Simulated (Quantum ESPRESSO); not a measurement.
**VS2: the choice of functional**

How much do the magnetic results of VS2 hang on the functional?

Method: LDA; plane waves with GBRV 1.5 LDA potentials, no spin-orbit coupling (settings of the first rung), in Quantum ESPRESSO 7.5.

## 1. The starting structure

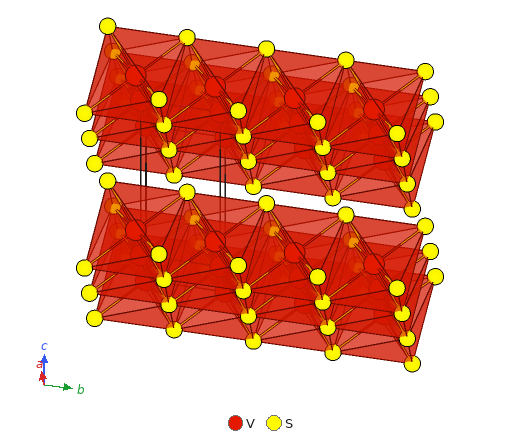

Start, viewed from a free direction; vanadium red, sulfur yellow. 2×3×1 cells are drawn. Some periodic images of atoms are drawn too.

The cell comes from Materials Project 2023-11-01, a database of computed structures, and need not be the stable phase.

## 2. Rung 1, start ferro +

pw.in

```
&CONTROL
  calculation = 'scf'
  prefix = 'pwscf'
  outdir = './tmp'
  pseudo_dir = './pseudo'
  disk_io = 'nowf'
/
&SYSTEM
  ibrav = 0
  celldm(1) = 8
  nat = 3
  ntyp = 2
  ecutwfc = 40
  ecutrho = 280
  nbnd = 21
  occupations = 'smearing'
  smearing = 'fd'
  degauss = 0.00367493
  nspin = 2
  starting_magnetization(1) = 0.1538
  starting_magnetization(2) = 0
/
&ELECTRONS
  conv_thr = 6d-09
  electron_maxstep = 150
  mixing_beta = 0.3
/
ATOMIC_SPECIES
V      50.9415 v_lda_v1.4.uspp.F.UPF
S      32.0600 s_lda_v1.4.uspp.F.UPF
CELL_PARAMETERS alat
   0.7723464748984    0.0000000000000    0.0000000000000
  -0.3861732374610    0.6688716677888    0.0000000000000
   0.0000000000000    0.0000000000000    1.4014850903811
ATOMIC_POSITIONS crystal
V       0.0000000000    0.0000000000    0.0000000000
S       0.6666666700    0.3333333300    0.7606233300
S       0.3333333300    0.6666666700    0.2393766700
K_POINTS automatic
8 8 4 0 0 0
```

Run with:

```
$ OMP_NUM_THREADS=1 mpirun -n 2 pw.x -nk 2 -in pw.in > pw.out
```

Log:

```text
Program PWSCF v.7.5 starts

     Message from routine setup:
     using ibrav=0 with symmetry is DISCOURAGED, use correct ibrav instead

     K-points division:     npool     =       2
     Subspace diagonalization in iterative solution of the eigenvalue problem:

     bravais-lattice index     =            0
     lattice parameter (alat)  =       8.0000  a.u.
     unit-cell volume          =     370.6922 (a.u.)^3
     number of atoms/cell      =            3
     number of atomic types    =            2
     number of electrons       =        25.00
     number of Kohn-Sham states=           21
     kinetic-energy cutoff     =      40.0000  Ry
     charge density cutoff     =     280.0000  Ry
     scf convergence threshold =      6.0E-09
     mixing beta               =       0.3000
     number of iterations used =            8  plain     mixing
     Exchange-correlation=  SLA  PZ   NOGX NOGC
                           (   1   1   0   0   0   0   0)

     celldm(1)=   8.000000  celldm(2)=   0.000000  celldm(3)=   0.000000
     celldm(4)=   0.000000  celldm(5)=   0.000000  celldm(6)=   0.000000

     crystal axes: (cart. coord. in units of alat)
               a(1) = (   0.772346   0.000000   0.000000 )
               a(2) = (  -0.386173   0.668872   0.000000 )
               a(3) = (   0.000000   0.000000   1.401485 )

     reciprocal axes: (cart. coord. in units 2 pi/alat)
               b(1) = (  1.294756  0.747528 -0.000000 )
               b(2) = (  0.000000  1.495055  0.000000 )
               b(3) = (  0.000000 -0.000000  0.713529 )

     PseudoPot. # 1 for V  read from file:
     v_lda_v1.4.uspp.F.UPF
     Pseudo is Ultrasoft + core correction, Zval = 13.0

     PseudoPot. # 2 for S  read from file:
     s_lda_v1.4.uspp.F.UPF
     Pseudo is Ultrasoft + core correction, Zval =  6.0

     atomic species   valence    mass     pseudopotential
     V                13.00    50.94150     V ( 1.00)
     S                 6.00    32.06000     S ( 1.00)

     Starting magnetic structure
     atomic species   magnetization
     V               0.154
     S               0.000

     12 Sym. Ops., with inversion, found

   Cartesian axes

     site n.     atom                  positions (alat units)
         1        V      tau(   1) = (   0.0000000   0.0000000   0.0000000  )
         2        S      tau(   2) = (   0.3861732   0.2229572   1.0660023  )
         3        S      tau(   3) = (  -0.0000000   0.4459144   0.3354828  )

     number of k points=    35  Fermi-Dirac smearing, width (Ry)=  0.0037
                       cart. coord. in units 2pi/alat
        k(    1) = (   0.0000000   0.0000000   0.0000000), wk =   0.0039062
        k(    2) = (   0.0000000   0.0000000   0.1783822), wk =   0.0078125
        k(    3) = (   0.0000000   0.0000000  -0.3567644), wk =   0.0039062
        k(    4) = (   0.0000000   0.1868819   0.0000000), wk =   0.0234375
        k(    5) = (   0.0000000   0.1868819   0.1783822), wk =   0.0234375
        [... 30 further k-points ...]

     Dense  grid:    29387 G-vectors     FFT dimensions: (  36,  36,  60)

     Smooth grid:    12693 G-vectors     FFT dimensions: (  25,  25,  45)

     Check: negative core charge=   -0.000001
     Generating pointlists ...
     new r_m :   0.2302 (alat units)  1.8415 (a.u.) for type    1
     new r_m :   0.2302 (alat units)  1.8415 (a.u.) for type    2

     Initial potential from superposition of free atoms

     starting charge      24.9989, renormalised to      25.0000

     negative rho (up, down):  4.220E-04 3.076E-04
     Starting wfcs are   18 randomized atomic wfcs +    3 random wfcs

     Self-consistent Calculation

     iteration #  1     ecut=    40.00 Ry     beta= 0.30
     Davidson diagonalization with overlap
     ethr =  1.00E-02,  avg # of iterations =  5.5

     Threshold (ethr) on eigenvalues was too large:
     Diagonalizing with lowered threshold

     Davidson diagonalization with overlap
     ethr =  5.70E-04,  avg # of iterations =  3.1

     negative rho (up, down):  3.853E-04 4.689E-04

     total energy              =    -193.42998080 Ry
     estimated scf accuracy    <       0.15100584 Ry

     total magnetization       =     0.93 Bohr mag/cell
     absolute magnetization    =     1.26 Bohr mag/cell

     iteration #  2     ecut=    40.00 Ry     beta= 0.30
     Davidson diagonalization with overlap
     ethr =  6.04E-04,  avg # of iterations =  2.1

     negative rho (up, down):  3.296E-04 5.073E-04

     total energy              =    -193.42957218 Ry
     estimated scf accuracy    <       0.12237899 Ry

     total magnetization       =     0.97 Bohr mag/cell
     absolute magnetization    =     1.37 Bohr mag/cell

     [... further iterations left out ...]

     iteration # 14     ecut=    40.00 Ry     beta= 0.30
     Davidson diagonalization with overlap
     ethr =  1.49E-10,  avg # of iterations =  3.1

     negative rho (up, down):  3.633E-04 5.941E-04

     total energy              =    -193.45856177 Ry
     estimated scf accuracy    <       0.00000001 Ry

     total magnetization       =     0.43 Bohr mag/cell
     absolute magnetization    =     0.49 Bohr mag/cell

     iteration # 15     ecut=    40.00 Ry     beta= 0.30
     Davidson diagonalization with overlap
     ethr =  4.16E-11,  avg # of iterations =  3.7

     negative rho (up, down):  3.633E-04 5.941E-04

     Magnetic moment per site  (integrated on atomic sphere of radius R)
     atom   1 (R=0.230)  charge= 10.6965  magn=  0.3628
     atom   2 (R=0.230)  charge=  3.9574  magn= -0.0064
     atom   3 (R=0.230)  charge=  3.9574  magn= -0.0064

     End of self-consistent calculation

     [... lines left out ...]
     the Fermi energy is     8.0156 ev

!    total energy              =    -193.45856198 Ry
     estimated scf accuracy    <          2.7E-09 Ry
     smearing contrib. (-TS)   =      -0.00149769 Ry
     internal energy E=F+TS    =    -193.45706429 Ry

     The total energy is F=E-TS. E is the sum of the following terms:
     one-electron contribution =    -115.99131538 Ry
     hartree contribution      =      66.39474270 Ry
     xc contribution           =     -36.14255336 Ry
     ewald contribution        =    -107.71793826 Ry

     total magnetization       =     0.43 Bohr mag/cell
     absolute magnetization    =     0.49 Bohr mag/cell

     convergence has been achieved in  15 iterations

=------------------------------------------------------------------------------=
   JOB DONE.
=------------------------------------------------------------------------------=
```

The job ended after 28 s (2 MPI ranks of Arm Neoverse V1, shared host; peak memory 0.28 GiB).

Spin moment in the atom's sphere by atom:

| atom | spin moment in the atom's sphere (μB) |
| --- | --- |
| V1 | 0.363 |
| S2 | -0.006 |
| S3 | -0.006 |

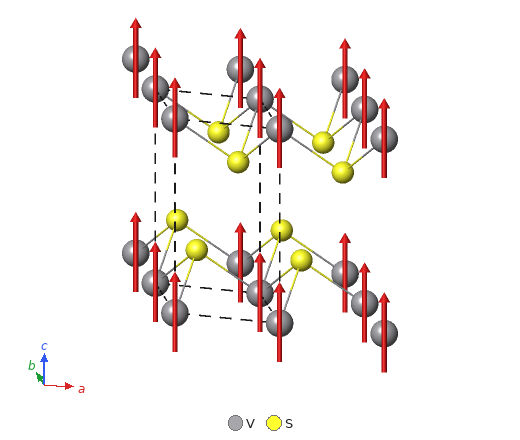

Spin moment in the atom's sphere as arrows, the longest 0.363 μB. Up and down stand for the sign. Arrows give size and sign along the axis of quantisation, drawn up and down the page. Bonds to atoms that aren't drawn are left out. 2×2×1 cells are drawn. Some periodic images of atoms are drawn too.

This step gave:

| Item | Value |
| --- | --- |
| magnetization | 0.427 μB |
| final state | ferromagnetic |

## 3. Rung 1, start antiferro q=(0,1/2,1/2) +-

The wavevector q is in fractions of the reciprocal vectors of the crystal's primitive cell, as the cells of these inputs are built from it; moments change sign between cells as cos(2π q·R).

pw.in

```
&CONTROL
  calculation = 'scf'
  prefix = 'pwscf'
  outdir = './tmp'
  pseudo_dir = './pseudo'
  disk_io = 'nowf'
/
&SYSTEM
  ibrav = 0
  celldm(1) = 8
  nat = 6
  ntyp = 3
  ecutwfc = 40
  ecutrho = 280
  nbnd = 35
  occupations = 'smearing'
  smearing = 'fd'
  degauss = 0.00367493
  nspin = 2
  starting_magnetization(1) = 0.1538
  starting_magnetization(2) = -0.1538
  starting_magnetization(3) = 0
/
&ELECTRONS
  conv_thr = 1.2d-08
  electron_maxstep = 150
  mixing_beta = 0.3
/
ATOMIC_SPECIES
V1     50.9415 v_lda_v1.4.uspp.F.UPF
V2     50.9415 v_lda_v1.4.uspp.F.UPF
S      32.0600 s_lda_v1.4.uspp.F.UPF
CELL_PARAMETERS alat
   0.7723464748984    0.0000000000000    0.0000000000000
  -0.7723464749220    1.3377433355775    0.0000000000000
  -0.3861732374610    0.6688716677888    1.4014850903811
ATOMIC_POSITIONS crystal
V1      0.0000000000    0.0000000000    0.0000000000
V2      0.0000000000    0.5000000000    0.0000000000
S       0.6666666700    0.7863550000    0.7606233300
S       0.6666666700    0.2863550000    0.7606233300
S       0.3333333300    0.2136450000    0.2393766700
S       0.3333333300    0.7136450000    0.2393766700
K_POINTS automatic
8 4 4 0 0 0
```

Log:

```text
     [... lines left out ...]
Program PWSCF v.7.5 starts
     [... lines left out ...]
     number of atoms/cell      =            6
     [... lines left out ...]
     number of electrons       =        50.00
     number of Kohn-Sham states=           35
     kinetic-energy cutoff     =      40.0000  Ry
     charge density cutoff     =     280.0000  Ry
     scf convergence threshold =      1.2E-08
     [... lines left out ...]
      4 Sym. Ops., with inversion, found
     [... lines left out ...]
     number of k points=    56  Fermi-Dirac smearing, width (Ry)=  0.0037
     [... lines left out ...]
     iteration # 18     ecut=    40.00 Ry     beta= 0.30
     [... lines left out ...]
     Magnetic moment per site  (integrated on atomic sphere of radius R)
     atom   1 (R=0.230)  charge= 10.6956  magn= -0.0006
     atom   2 (R=0.230)  charge= 10.6956  magn= -0.0003
     atom   3 (R=0.230)  charge=  3.9558  magn= -0.0000
     atom   4 (R=0.230)  charge=  3.9558  magn=  0.0000
     atom   5 (R=0.230)  charge=  3.9558  magn= -0.0000
     atom   6 (R=0.230)  charge=  3.9558  magn=  0.0000
     [... lines left out ...]
     the Fermi energy is     8.0202 ev
!    total energy              =    -386.91693804 Ry
     estimated scf accuracy    <          4.3E-09 Ry
     smearing contrib. (-TS)   =      -0.00402905 Ry
     [... lines left out ...]
     total magnetization       =    -0.00 Bohr mag/cell
     absolute magnetization    =     0.00 Bohr mag/cell
     convergence has been achieved in  18 iterations
```

Elapsed: 4 min, on 2 MPI ranks; peak memory 0.43 GiB; 8.1 min of CPU time.

Spin moment in the atom's sphere by atom:

| atom | spin moment in the atom's sphere (μB) |
| --- | --- |
| V1 | -0.0006 |
| V2 | -0.0003 |
| S3 | 0.0000 |
| S4 | 0.0000 |
| S5 | 0.0000 |
| S6 | 0.0000 |

This step gave:

| Property | Result |
| --- | --- |
| magnetization | 0 μB |
| final state | non-magnetic |

## 4. Rung 2, start ferro +

pw.in

```
&CONTROL
  calculation = 'scf'
  prefix = 'pwscf'
  outdir = './tmp'
  pseudo_dir = './pseudo'
  disk_io = 'nowf'
/
&SYSTEM
  ibrav = 0
  celldm(1) = 8
  nat = 3
  ntyp = 2
  ecutwfc = 40
  ecutrho = 280
  nbnd = 21
  occupations = 'smearing'
  smearing = 'fd'
  degauss = 0.00367493
  nspin = 2
  starting_magnetization(1) = 0.1538
  starting_magnetization(2) = 0
/
&ELECTRONS
  conv_thr = 6d-09
  electron_maxstep = 150
  mixing_beta = 0.3
/
ATOMIC_SPECIES
V      50.9415 v_pbesol_v1.4.uspp.F.UPF
S      32.0600 s_pbesol_v1.4.uspp.F.UPF
CELL_PARAMETERS alat
   0.7723464748984    0.0000000000000    0.0000000000000
  -0.3861732374610    0.6688716677888    0.0000000000000
   0.0000000000000    0.0000000000000    1.4014850903811
ATOMIC_POSITIONS crystal
V       0.0000000000    0.0000000000    0.0000000000
S       0.6666666700    0.3333333300    0.7606233300
S       0.3333333300    0.6666666700    0.2393766700
K_POINTS automatic
8 8 4 0 0 0
```

Log:

```text
     [... lines left out ...]
Program PWSCF v.7.5 starts
     [... lines left out ...]
     number of atoms/cell      =            3
     [... lines left out ...]
     number of electrons       =        25.00
     number of Kohn-Sham states=           21
     kinetic-energy cutoff     =      40.0000  Ry
     charge density cutoff     =     280.0000  Ry
     scf convergence threshold =      6.0E-09
     [... lines left out ...]
     12 Sym. Ops., with inversion, found
     [... lines left out ...]
     number of k points=    35  Fermi-Dirac smearing, width (Ry)=  0.0037
     [... lines left out ...]
     iteration # 13     ecut=    40.00 Ry     beta= 0.30
     [... lines left out ...]
     Magnetic moment per site  (integrated on atomic sphere of radius R)
     atom   1 (R=0.230)  charge= 10.6794  magn=  0.5548
     atom   2 (R=0.230)  charge=  3.9599  magn= -0.0238
     atom   3 (R=0.230)  charge=  3.9599  magn= -0.0238
     [... lines left out ...]
     the Fermi energy is     8.2232 ev
!    total energy              =    -193.20379857 Ry
     estimated scf accuracy    <          4.6E-09 Ry
     smearing contrib. (-TS)   =      -0.00089032 Ry
     [... lines left out ...]
     total magnetization       =     0.62 Bohr mag/cell
     absolute magnetization    =     0.77 Bohr mag/cell
     convergence has been achieved in  13 iterations
```

Elapsed: 24 s, on 2 MPI ranks; peak memory 0.28 GiB.

Numbers from this step:

```yaml
magnetization: 0.618 μB
final_state: ferromagnetic
largest_moment: 0.5548 μB
```

## 5. Rung 2, start antiferro q=(0,1/2,1/2) +-

pw.in

```
&CONTROL
  calculation = 'scf'
  prefix = 'pwscf'
  outdir = './tmp'
  pseudo_dir = './pseudo'
  disk_io = 'nowf'
/
&SYSTEM
  ibrav = 0
  celldm(1) = 8
  nat = 6
  ntyp = 3
  ecutwfc = 40
  ecutrho = 280
  nbnd = 35
  occupations = 'smearing'
  smearing = 'fd'
  degauss = 0.00367493
  nspin = 2
  starting_magnetization(1) = 0.1538
  starting_magnetization(2) = -0.1538
  starting_magnetization(3) = 0
/
&ELECTRONS
  conv_thr = 1.2d-08
  electron_maxstep = 150
  mixing_beta = 0.3
/
ATOMIC_SPECIES
V1     50.9415 v_pbesol_v1.4.uspp.F.UPF
V2     50.9415 v_pbesol_v1.4.uspp.F.UPF
S      32.0600 s_pbesol_v1.4.uspp.F.UPF
CELL_PARAMETERS alat
   0.7723464748984    0.0000000000000    0.0000000000000
  -0.7723464749220    1.3377433355775    0.0000000000000
  -0.3861732374610    0.6688716677888    1.4014850903811
ATOMIC_POSITIONS crystal
V1      0.0000000000    0.0000000000    0.0000000000
V2      0.0000000000    0.5000000000    0.0000000000
S       0.6666666700    0.7863550000    0.7606233300
S       0.6666666700    0.2863550000    0.7606233300
S       0.3333333300    0.2136450000    0.2393766700
S       0.3333333300    0.7136450000    0.2393766700
K_POINTS automatic
8 4 4 0 0 0
```

Log:

```text
     [... lines left out ...]
Program PWSCF v.7.5 starts
     [... lines left out ...]
     number of atoms/cell      =            6
     [... lines left out ...]
     number of electrons       =        50.00
     number of Kohn-Sham states=           35
     kinetic-energy cutoff     =      40.0000  Ry
     charge density cutoff     =     280.0000  Ry
     scf convergence threshold =      1.2E-08
     [... lines left out ...]
      4 Sym. Ops., with inversion, found
     [... lines left out ...]
     number of k points=    56  Fermi-Dirac smearing, width (Ry)=  0.0037
     [... lines left out ...]
     iteration # 31     ecut=    40.00 Ry     beta= 0.30
     [... lines left out ...]
     Magnetic moment per site  (integrated on atomic sphere of radius R)
     atom   1 (R=0.230)  charge= 10.6779  magn= -0.0011
     atom   2 (R=0.230)  charge= 10.6779  magn= -0.0016
     atom   3 (R=0.230)  charge=  3.9569  magn= -0.0000
     atom   4 (R=0.230)  charge=  3.9569  magn= -0.0000
     atom   5 (R=0.230)  charge=  3.9569  magn= -0.0000
     atom   6 (R=0.230)  charge=  3.9569  magn= -0.0000
     [... lines left out ...]
     the Fermi energy is     8.1999 ev
!    total energy              =    -386.40556374 Ry
     estimated scf accuracy    <          9.8E-09 Ry
     smearing contrib. (-TS)   =      -0.00408918 Ry
     [... lines left out ...]
     total magnetization       =    -0.00 Bohr mag/cell
     absolute magnetization    =     0.00 Bohr mag/cell
     convergence has been achieved in  31 iterations
```

Elapsed: 6.3 min, on 2 MPI ranks; peak memory 0.58 GiB; 13 min of CPU time.

Read from the output:

| Item | Value |
| --- | --- |
| magnetization | 0 μB |
| final state | non-magnetic |
| largest moment | 0 μB |

## 6. Rung 3, start ferro +

pw.in

```
&CONTROL
  calculation = 'scf'
  prefix = 'pwscf'
  outdir = './tmp'
  pseudo_dir = './pseudo'
  disk_io = 'nowf'
/
&SYSTEM
  ibrav = 0
  celldm(1) = 8
  nat = 3
  ntyp = 2
  ecutwfc = 40
  ecutrho = 280
  nbnd = 21
  occupations = 'smearing'
  smearing = 'fd'
  degauss = 0.00367493
  nspin = 2
  starting_magnetization(1) = 0.1538
  starting_magnetization(2) = 0
/
&ELECTRONS
  conv_thr = 6d-09
  electron_maxstep = 150
  mixing_beta = 0.3
/
ATOMIC_SPECIES
V      50.9415 v_pbe_v1.4.uspp.F.UPF
S      32.0600 s_pbe_v1.4.uspp.F.UPF
CELL_PARAMETERS alat
   0.7723464748984    0.0000000000000    0.0000000000000
  -0.3861732374610    0.6688716677888    0.0000000000000
   0.0000000000000    0.0000000000000    1.4014850903811
ATOMIC_POSITIONS crystal
V       0.0000000000    0.0000000000    0.0000000000
S       0.6666666700    0.3333333300    0.7606233300
S       0.3333333300    0.6666666700    0.2393766700
K_POINTS automatic
8 8 4 0 0 0
```

Log:

```text
     [... lines left out ...]
Program PWSCF v.7.5 starts
     [... lines left out ...]
     number of atoms/cell      =            3
     [... lines left out ...]
     number of electrons       =        25.00
     number of Kohn-Sham states=           21
     kinetic-energy cutoff     =      40.0000  Ry
     charge density cutoff     =     280.0000  Ry
     scf convergence threshold =      6.0E-09
     [... lines left out ...]
     12 Sym. Ops., with inversion, found
     [... lines left out ...]
     number of k points=    35  Fermi-Dirac smearing, width (Ry)=  0.0037
     [... lines left out ...]
     iteration # 13     ecut=    40.00 Ry     beta= 0.30
     [... lines left out ...]
     Magnetic moment per site  (integrated on atomic sphere of radius R)
     atom   1 (R=0.230)  charge= 10.6763  magn=  0.6248
     atom   2 (R=0.230)  charge=  3.9825  magn= -0.0343
     atom   3 (R=0.230)  charge=  3.9825  magn= -0.0343
     [... lines left out ...]
     the Fermi energy is     8.3271 ev
!    total energy              =    -193.45986344 Ry
     estimated scf accuracy    <          5.8E-09 Ry
     smearing contrib. (-TS)   =      -0.00085655 Ry
     [... lines left out ...]
     total magnetization       =     0.67 Bohr mag/cell
     absolute magnetization    =     0.88 Bohr mag/cell
     convergence has been achieved in  13 iterations
```

The job ended after 24 s (2 MPI ranks; peak memory 0.28 GiB).

Numbers from this step:

```
magnetization  : 0.674 μB
final state    : ferromagnetic
largest moment : 0.6248 μB
```

[end of part 1 of 3]

[Logs and program files are shortened in this print: banners, set-up blocks, solver, clock and traceback lines can be left out without a mark of their own.]

[Logs are printed without paths, hosts, clocks, repeated set-up lines and the standing remarks that a program may print on its own settings, such as how far it seeks lower states.]

[Hosts, paths, dates, database ids (printed as entryN), source tags and the programs' standing remarks are cut or masked in the printed files.]

[Where a cell is said to come from a database of computed structures, the database is the Materials Project.]
